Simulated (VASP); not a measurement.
# NaNiO2: magnetic orders, part 2 of 3

Is NaNiO2 a ferromagnet or an antiferromagnet at this level? The start is a cell from a database of measured crystal structures.

VASP 6.6.1, plane waves and PAW; the level of theory is named at each step.

So far, largest spin moment in the PAW sphere (μB): step 2 (magnetic order, 4 atoms, start order ferro) 1.23.

### 3. Magnetic order, 8 atoms, start order antiferro q=(0,1/2,0)

This step: PBE, DFT+U (Ni d 6 eV), spin-polarised, from moments of both signs; plane waves and PAW (Na_pv, Ni, O) (VASP 6.6.1).

System of this step: NaNiO2. The structure is monoclinic, space group C2/m (No. 12). Conventional cell: a = 5.330 Å, b = 2.860 Å, c = 5.590 Å, α = 90.00°, β = 110.50°, γ = 90.00°. Nearest to Na lie 6 O at 2.29 to 2.34 Å. Nearest to Ni lie 6 O at 1.95 to 2.17 Å. Nearest to O lie 3 Ni at 1.95 to 2.17 Å and 3 Na at 2.29 to 2.34 Å. Farther neighbours and most contacts between anions are not listed.

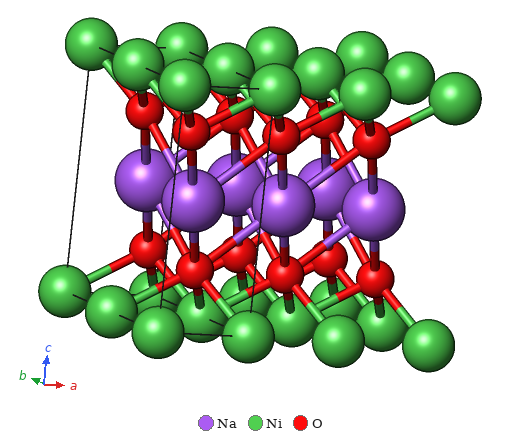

The cell of this step (sodium purple, nickel green, oxygen red). Bonds to atoms that aren't drawn are left out. 3×1×1 cells are drawn. Some periodic images of atoms are drawn too.

The input, INCAR:

```
SYSTEM = NaNiO2
PREC = Accurate
ENCUT = 480
EDIFF = 1E-06
NELM = 150
ISMEAR = -1
SIGMA = 0.05
LREAL = .FALSE.
ALGO = Normal
GGA = PE
NBANDS = 38
ISPIN = 2
MAGMOM = 0 0 2 -2 0 0 0 0
LDAU = .TRUE.
LDAUTYPE = 2
LDAUL = -1 2 -1
LDAUU = 0 6 0
LDAUJ = 0 0 0
LDAUPRINT = 1
LASPH = .TRUE.
LMAXMIX = 4
LORBIT = 11
LWAVE = .FALSE.
LCHARG = .TRUE.
KPAR = 4
AMIX = 0.2
BMIX = 1E-04
AMIX_MAG = 0.8
BMIX_MAG = 1E-04
```

The input, POSCAR:

```
NaNiO2
1.0
    2.6650000000     -1.4300000000      0.0000000000
    5.3300000000      2.8600000000      0.0000000000
   -1.9576592612      0.0000000000      5.2359975379
Na Ni O
2 2 4
Direct
    0.5000000000      0.2500000000      0.5000000000
    0.5000000000      0.7500000000      0.5000000000
    0.0000000000      0.0000000000      0.0000000000
    0.0000000000      0.5000000000      0.0000000000
    0.2780000000      0.1390000000      0.7950000000
    0.2780000000      0.6390000000      0.7950000000
    0.7220000000      0.3610000000      0.2050000000
    0.7220000000      0.8610000000      0.2050000000
```

The input, KPOINTS:

```
Automatic mesh
0
Gamma
12 6 6
0 0 0
```

PAW data sets: Na_pv, Ni and O (PBE family, release 64).

The run is started by

```bash
$ mpirun -np 4 vasp_std
```

Log:

```text
[banner, memory and clock lines left out]
running    4 mpi-ranks, on    1 nodes
 distrk:  each k-point on    1 cores,    4 groups
 distr:  one band on    1 cores,    1 groups

 POSCAR found type information on POSCAR NaNiO
 POSCAR found :  3 types and       8 ions
 LDA part: xc-table for (Slater+PW92), standard interpolation
|                                                                             |
|           W    W    AA    RRRRR   N    N  II  N    N   GGGG   !!!           |
|           W    W   A  A   R    R  NN   N  II  NN   N  G    G  !!!           |
|           W    W  A    A  R    R  N N  N  II  N N  N  G       !!!           |
|           W WW W  AAAAAA  RRRRR   N  N N  II  N  N N  G  GGG   !            |
|           WW  WW  A    A  R   R   N   NN  II  N   NN  G    G                |
|           W    W  A    A  R    R  N    N  II  N    N   GGGG   !!!           |
|                                                                             |
|     Your reciprocal lattice and k-lattice belong to different lattice       |
|     classes:                                                                |
|                                                                             |
|        The reciprocal lattice is triclinic,                                 |
|        whereas your k-lattice is base-centered monoclinic.                  |
|                                                                             |
|     Results are often still useful ...                                      |
|                                                                             |

 POSCAR, INCAR and KPOINTS ok, starting setup
 FFT: planning ... GRIDC
 FFT: planning ... GRID_SOFT
 FFT: planning ... GRID
 WAVECAR not read
 entering main loop
       N       E                     dE             d eps       ncg     rms          rms(c)
DAV:   1     0.677996590446E+03    0.67800E+03   -0.27197E+04 33756   0.194E+03
DAV:   2     0.581292228173E+02   -0.61987E+03   -0.58565E+03 35182   0.509E+02
DAV:   3    -0.421431132491E+02   -0.10027E+03   -0.97712E+02 37578   0.205E+02
DAV:   4    -0.471287279541E+02   -0.49856E+01   -0.49507E+01 38342   0.478E+01
DAV:   5    -0.472401275447E+02   -0.11140E+00   -0.11134E+00 37838   0.733E+00    0.373E+01
DAV:   6    -0.339923540847E+02    0.13248E+02   -0.33957E+01 48940   0.932E+01    0.280E+01
DAV:   7    -0.357424919861E+02   -0.17501E+01   -0.85752E+00 41340   0.251E+01    0.178E+01
DAV:   8    -0.363963197785E+02   -0.65383E+00   -0.12146E+00 43598   0.213E+01    0.111E+01
DAV:   9    -0.370284785282E+02   -0.63216E+00   -0.89805E-01 49574   0.191E+01    0.636E+00
DAV:  10    -0.372573094692E+02   -0.22883E+00   -0.40549E-01 42104   0.827E+00    0.414E+00
DAV:  11    -0.373675378729E+02   -0.11023E+00   -0.14777E-01 47078   0.948E+00    0.160E+00
DAV:  12    -0.373868235767E+02   -0.19286E-01   -0.11744E-01 43078   0.301E+00    0.110E+00
DAV:  13    -0.373882017587E+02   -0.13782E-02   -0.15971E-02 47806   0.187E+00    0.520E-01
DAV:  14    -0.373914587172E+02   -0.32570E-02   -0.53493E-03 49132   0.131E+00    0.197E-01
DAV:  15    -0.373917108480E+02   -0.25213E-03   -0.22925E-03 46162   0.500E-01    0.149E-01
DAV:  16    -0.373918885602E+02   -0.17771E-03   -0.90711E-04 46102   0.323E-01    0.622E-02
DAV:  17    -0.373919836071E+02   -0.95047E-04   -0.13627E-04 53072   0.130E-01    0.420E-02
DAV:  18    -0.373920651613E+02   -0.81554E-04   -0.13119E-04 55638   0.145E-01    0.230E-02
DAV:  19    -0.373920951930E+02   -0.30032E-04   -0.42871E-05 47570   0.699E-02    0.188E-02
DAV:  20    -0.373921197194E+02   -0.24526E-04   -0.27653E-05 43470   0.630E-02    0.148E-02
DAV:  21    -0.373921464959E+02   -0.26777E-04   -0.52848E-05 47722   0.897E-02    0.127E-02
DAV:  22    -0.373921621688E+02   -0.15673E-04   -0.40833E-05 47196   0.775E-02    0.714E-03
DAV:  23    -0.373921681141E+02   -0.59452E-05   -0.11139E-05 40674   0.382E-02    0.577E-03
DAV:  24    -0.373921732258E+02   -0.51117E-05   -0.17733E-05 38048   0.544E-02    0.414E-03
DAV:  25    -0.373921753795E+02   -0.21538E-05   -0.85170E-06 36814   0.316E-02    0.321E-03
DAV:  26    -0.373921761904E+02   -0.81089E-06   -0.23897E-06 25896   0.189E-02
   1 F= -.37392176E+02 E0= -.37391572E+02  d E =-.120778E-02  mag=     0.0000
```

Elapsed: 24 min, on 4 MPI ranks of AMD EPYC 7R13 (Zen 3), shared host; peak memory 3.4 GiB.

From OUTCAR (step 3):

```text
  LATTYP: Found a triclinic cell.
 ALAT       =     5.0503786987
 B/A-ratio  =     1.6230217225
 C/A-ratio  =     1.3569906912
 COS(alpha) =     0.0078843935
 COS(beta)  =     0.6141448890
 COS(gamma) =     0.7421612625

 Subroutine GETGRP returns: Found  2 space group operations
 (whereof  2 operations were pure point group operations)

The static configuration has the point symmetry S_2 .

 Found    220 irreducible k-points:

   k-points           NKPTS =    220   k-points in BZ     NKDIM =    220   number of bands    NBANDS=     38

   dimension x,y,z NGX =    24 NGY =   48 NGZ =   40
   dimension x,y,z NGXF=    48 NGYF=   96 NGZF=   80

   ENCUT  =  480.0 eV  35.28 Ry    5.94 a.u.   5.40 10.81  9.99*2*pi/ulx,y,z

   NELECT =      58.0000    total number of electrons

atom =   3  type =  2  l = 2

 onsite density matrix

spin component  1

  0.8995 -0.1281  0.0031 -0.0016 -0.0012
 -0.1281  0.7945  0.0050 -0.0032 -0.0015
  0.0031  0.0050  0.9864  0.0048  0.0009
 -0.0016 -0.0032  0.0048  1.0124 -0.0222
 -0.0012 -0.0015  0.0009 -0.0222  1.0098

spin component  2

  0.7846 -0.2877 -0.0041  0.0040 -0.0001
 -0.2877  0.5689 -0.0068  0.0010  0.0046
 -0.0041 -0.0068  0.9824 -0.0341  0.0332
  0.0040  0.0010 -0.0341  0.5109  0.3804
 -0.0001  0.0046  0.0332  0.3804  0.6857

 occupancies and eigenvectors

  o =  0.2051  v =  0.0000  0.0000  0.0000  0.0000  0.0000  0.0029 -0.0046 -0.0609 -0.7806  0.6221      0.0000  0.0000  0.0000  0.0000  0.0000  0.0000  0.0000  0.0000  0.0000  0.0000
  o =  0.3694  v =  0.0000  0.0000  0.0000  0.0000  0.0000 -0.5696 -0.8218 -0.0127  0.0072  0.0044      0.0000  0.0000  0.0000  0.0000  0.0000  0.0000  0.0000  0.0000  0.0000  0.0000
  o =  0.7084  v =  0.5571  0.8301 -0.0213  0.0125  0.0073  0.0000  0.0000  0.0000  0.0000  0.0000      0.0000  0.0000  0.0000  0.0000  0.0000  0.0000  0.0000  0.0000  0.0000  0.0000
  o =  0.9819  v =  0.0000  0.0000  0.0000  0.0000  0.0000 -0.1937  0.1164  0.7897 -0.3927 -0.4137      0.0000  0.0000  0.0000  0.0000  0.0000  0.0000  0.0000  0.0000  0.0000  0.0000
  o =  0.9836  v =  0.1287 -0.0559  0.8033 -0.4300 -0.3876  0.0000  0.0000  0.0000  0.0000  0.0000      0.0000  0.0000  0.0000  0.0000  0.0000  0.0000  0.0000  0.0000  0.0000  0.0000
  o =  0.9841  v =  0.0000  0.0000  0.0000  0.0000  0.0000  0.7985 -0.5575  0.1989 -0.0739 -0.0810      0.0000  0.0000  0.0000  0.0000  0.0000  0.0000  0.0000  0.0000  0.0000  0.0000
  o =  0.9855  v =  0.8204 -0.5548 -0.1141  0.0522  0.0581  0.0000  0.0000  0.0000  0.0000  0.0000      0.0000  0.0000  0.0000  0.0000  0.0000  0.0000  0.0000  0.0000  0.0000  0.0000
  o =  0.9917  v = -0.0030  0.0005 -0.5810 -0.5286 -0.6188  0.0000  0.0000  0.0000  0.0000  0.0000      0.0000  0.0000  0.0000  0.0000  0.0000  0.0000  0.0000  0.0000  0.0000  0.0000
  o =  0.9919  v =  0.0000  0.0000  0.0000  0.0000  0.0000 -0.0223  0.0143  0.5770  0.4806  0.6598      0.0000  0.0000  0.0000  0.0000  0.0000  0.0000  0.0000  0.0000  0.0000  0.0000
  o =  1.0335  v =  0.0055 -0.0071  0.0609  0.7299 -0.6807  0.0000  0.0000  0.0000  0.0000  0.0000      0.0000  0.0000  0.0000  0.0000  0.0000  0.0000  0.0000  0.0000  0.0000  0.0000

atom =   4  type =  2  l = 2

 onsite density matrix

spin component  1

spin component  2

 occupancies and eigenvectors

  o =  0.2051  v =  0.0029 -0.0046 -0.0609 -0.7806  0.6221  0.0000  0.0000  0.0000  0.0000  0.0000      0.0000  0.0000  0.0000  0.0000  0.0000  0.0000  0.0000  0.0000  0.0000  0.0000
  o =  0.3694  v = -0.5696 -0.8218 -0.0127  0.0072  0.0044  0.0000  0.0000  0.0000  0.0000  0.0000      0.0000  0.0000  0.0000  0.0000  0.0000  0.0000  0.0000  0.0000  0.0000  0.0000
  o =  0.7084  v =  0.0000  0.0000  0.0000  0.0000  0.0000  0.5571  0.8301 -0.0213  0.0125  0.0073      0.0000  0.0000  0.0000  0.0000  0.0000  0.0000  0.0000  0.0000  0.0000  0.0000
  o =  0.9819  v = -0.1937  0.1164  0.7897 -0.3927 -0.4137  0.0000  0.0000  0.0000  0.0000  0.0000      0.0000  0.0000  0.0000  0.0000  0.0000  0.0000  0.0000  0.0000  0.0000  0.0000
  o =  0.9836  v =  0.0000  0.0000  0.0000  0.0000  0.0000  0.1287 -0.0559  0.8033 -0.4300 -0.3876      0.0000  0.0000  0.0000  0.0000  0.0000  0.0000  0.0000  0.0000  0.0000  0.0000
  o =  0.9841  v =  0.7985 -0.5575  0.1989 -0.0739 -0.0810  0.0000  0.0000  0.0000  0.0000  0.0000      0.0000  0.0000  0.0000  0.0000  0.0000  0.0000  0.0000  0.0000  0.0000  0.0000
  o =  0.9855  v =  0.0000  0.0000  0.0000  0.0000  0.0000  0.8204 -0.5548 -0.1141  0.0522  0.0581      0.0000  0.0000  0.0000  0.0000  0.0000  0.0000  0.0000  0.0000  0.0000  0.0000
  o =  0.9917  v =  0.0000  0.0000  0.0000  0.0000  0.0000 -0.0030  0.0005 -0.5810 -0.5286 -0.6188      0.0000  0.0000  0.0000  0.0000  0.0000  0.0000  0.0000  0.0000  0.0000  0.0000
  o =  0.9919  v = -0.0223  0.0143  0.5770  0.4806  0.6598  0.0000  0.0000  0.0000  0.0000  0.0000      0.0000  0.0000  0.0000  0.0000  0.0000  0.0000  0.0000  0.0000  0.0000  0.0000
  o =  1.0335  v =  0.0000  0.0000  0.0000  0.0000  0.0000  0.0055 -0.0071  0.0609  0.7299 -0.6807      0.0000  0.0000  0.0000  0.0000  0.0000  0.0000  0.0000  0.0000  0.0000  0.0000

 E-fermi :   3.8799

 spin component 1
 k-point     1 :       0.0000    0.0000    0.0000
  band No.  band energies     occupation
    ...
     25       2.2570      1.00000
     26       2.7185      1.00000
     27       2.9204      1.00000
     28       3.1396      1.00000
     29       3.6613      0.98752
     30       4.6360      0.00000
     31       6.5181      0.00000
     32       7.0351      0.00000
     33       8.6058      0.00000
     34      12.3874      0.00000
    ...

 k-point     2 :       0.0833    0.0000    0.0000
  band No.  band energies     occupation
    ...
     25       2.1708      1.00000
     26       2.6315      1.00000
     27       2.7831      1.00000
     28       3.1399      1.00000
     29       3.5872      0.99714
     30       4.5003      0.00000
     31       6.4210      0.00000
     32       7.0155      0.00000
     33       8.9680      0.00000
     34      12.6833      0.00000
    ...

 k-point     3 :       0.1667    0.0000   -0.0000
  band No.  band energies     occupation
    ...
     25       2.0866      1.00000
     26       2.2051      1.00000
     27       2.7395      1.00000
     28       3.1309      1.00000
     29       3.3963      0.99994
     30       4.2370      0.00079
     31       6.2177      0.00000
     32       7.0080      0.00000
     33       9.8563      0.00000
     34      13.3626      0.00000
    ...

 k-point     4 :       0.2500    0.0000   -0.0000
  band No.  band energies     occupation
    ...
     25       1.8956      1.00000
     26       2.1969      1.00000
     27       2.4966      1.00000
     28       2.9183      1.00000
     29       3.3428      0.99998
     30       4.1467      0.00479
     31       6.1281      0.00000
     32       7.0354      0.00000
     33      10.9555      0.00000
     34      13.1469      0.00000
    ...

  Total       -0.1332515     -1.0899850     -0.7655579      0.0218949      0.0022726     -1.1083255
  in kB       -2.6747922    -21.8795516    -15.3672424      0.4395020      0.0456189    -22.2477049
  external PRESSURE =     -13.3071954 kB  Pullay stress =       0.0000000 kB

  energy-cutoff  :      480.00
  volume of cell :       79.82
      direct lattice vectors                 reciprocal lattice vectors
     2.665000000 -1.430000000  0.000000000     0.187617261 -0.349650350  0.070147219
     5.330000000  2.860000000  0.000000000     0.093808630  0.174825175  0.035073610
    -1.957659261  0.000000000  5.235997538     0.000000000  0.000000000  0.190985575

 POSITION                                       TOTAL-FORCE (eV/Angst)
 -----------------------------------------------------------------------------------
      1.68617      0.00000      2.61800         0.000000      0.000000     -0.000000
      4.35117      1.43000      2.61800         0.000000      0.000000     -0.000000
      0.00000      0.00000      0.00000         0.000000     -0.000000     -0.000000
      2.66500      1.43000      0.00000         0.000000      0.000000     -0.000000
     -0.07460      0.00000      4.16262         0.350545     -0.004331      0.812766
      2.59040      1.43000      4.16262         0.350545     -0.004331      0.812766
      3.44694     -0.00000      1.07338        -0.350545      0.004331     -0.812766
      6.11194      1.43000      1.07338        -0.350545      0.004331     -0.812766
 -----------------------------------------------------------------------------------
    total drift:                                0.000000      0.000000      0.000000

  FREE ENERGIE OF THE ION-ELECTRON SYSTEM (eV)
  ---------------------------------------------------
  free  energy   TOTEN  =       -37.3921761904 eV

  energy  without entropy=      -37.3909684150  energy(sigma->0) =      -37.39157230

 total charge
# of ion       s       p       d       tot
------------------------------------------
    1        0.071   6.013   0.000   6.084
    2        0.071   6.013   0.000   6.084
    3        0.403   0.550   8.206   9.159
    4        0.403   0.550   8.206   9.159
    5        1.567   3.408   0.000   4.976
    6        1.567   3.408   0.000   4.976
    7        1.567   3.408   0.000   4.976
    8        1.567   3.408   0.000   4.976
--------------------------------------------------
tot          7.217  26.758  16.412  50.387

 magnetization (x)
# of ion       s       p       d       tot
------------------------------------------
    1        0.000   0.000   0.000   0.000
    2        0.000   0.000   0.000   0.000
    3        0.010   0.005   1.170   1.185
    4       -0.010  -0.005  -1.170  -1.185
    5        0.004   0.050   0.000   0.053
    6       -0.004  -0.050   0.000  -0.053
    7       -0.004  -0.050   0.000  -0.053
    8        0.004   0.050   0.000   0.053
--------------------------------------------------
tot          0.000   0.000   0.000   0.000

[... 6 further parts left out ...]
```

The magnetic state follows from one typed start and may not be the lowest.

This step gave:

* electrons: 58
* free energy (TOTEN): -37.39 eV
* energy at zero smearing: -37.39 eV
* Fermi energy: 3.880 eV
* gap on the k-mesh: 0.3165 eV
* least direct gap on the k-mesh: 0.7031 eV

Spin moment in the PAW sphere by atom:

```
atom  spin moment in the PAW sphere (μB)
 Na1                                0.00
 Na2                                0.00
 Ni3                                1.19
 Ni4                               -1.19
  O5                                0.05
  O6                               -0.05
  O7                               -0.05
  O8                                0.05
```

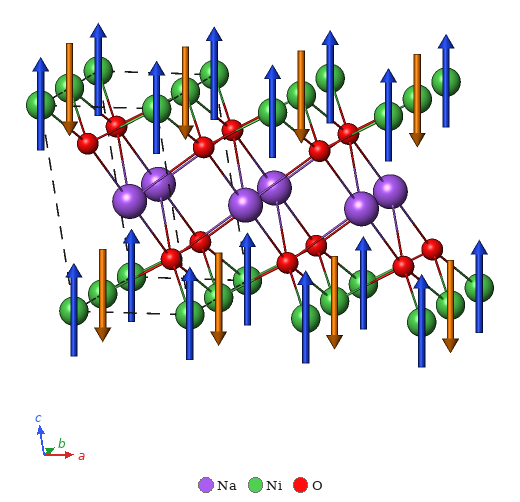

Spin moment in the PAW sphere as arrows, the longest 1.19 μB. Up and down stand for the sign. Arrows give size and sign along the axis of quantisation, drawn up and down the page. The two directions have two colours. Bonds to atoms that aren't drawn are left out. 3×1×1 cells are drawn. Some periodic images of atoms are drawn too.

Force by atom:

```
atom  x (eV/Å)  y (eV/Å)  z (eV/Å)   size
 Na1     0.000     0.000     0.000  0.000
 Na2     0.000     0.000     0.000  0.000
 Ni3     0.000     0.000     0.000  0.000
 Ni4     0.000     0.000     0.000  0.000
  O5     0.351    -0.004     0.813  0.885
  O6     0.351    -0.004     0.813  0.885
  O7    -0.351     0.004    -0.813  0.885
  O8    -0.351     0.004    -0.813  0.885
```

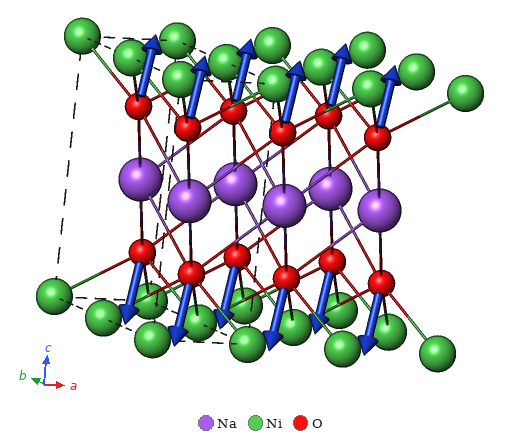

Force as arrows, the longest 0.885 eV/Å. Bonds to atoms that aren't drawn are left out. 3×1×1 cells are drawn. Some periodic images of atoms are drawn too.

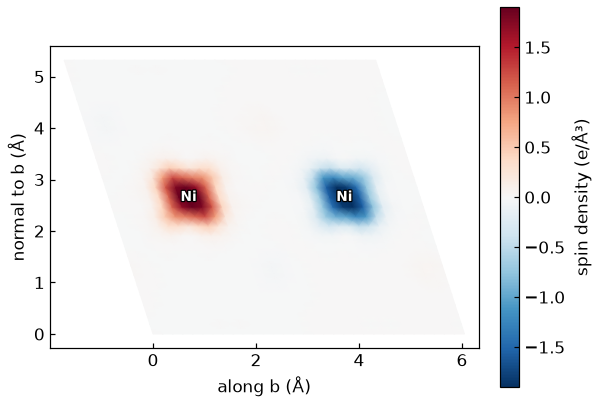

Spin density in the bc plane at fractional x = 0.000, with atoms of Ni within 0.2 Å of it. The map starts off the cell's origin, so that atoms lie inside it.

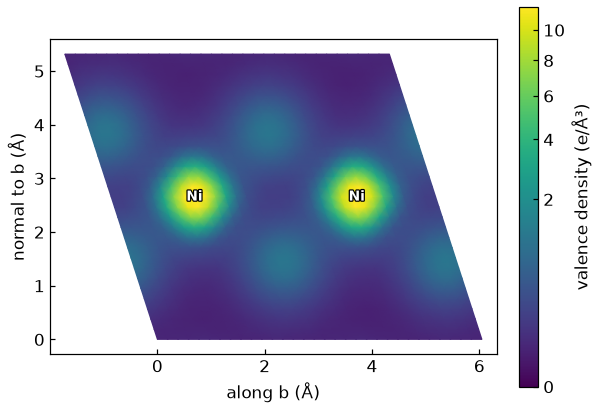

Valence density in the bc plane at fractional x = 0.000, with atoms of Ni within 0.2 Å of it. It is the smooth field of the valence electrons, not physical close to the nuclei. The map starts off the cell's origin, so that atoms lie inside it. The colour scale is stretched toward low values.

The largest moment at the end is 1.19 μB, and the moments of the cell sum to 0.00 μB.

(Continued in part 3 of 3.)

[Lines on the potential files, build, host, timing and source positions are cut from VASP's logs without a mark.]

[Logs are printed without paths, hosts, clocks, repeated set-up lines and the standing remarks that a program may print on its own settings, such as how far it seeks lower states.]

[Hosts, paths, dates, database ids (printed as entryN), source tags and the programs' standing remarks are cut or masked in the printed files.]

[Runs that stopped without an error message from VASP are left out.]

[In band tables of VASP the shares of atoms and orbitals are scaled to a sum of 1 inside the atoms' spheres.]
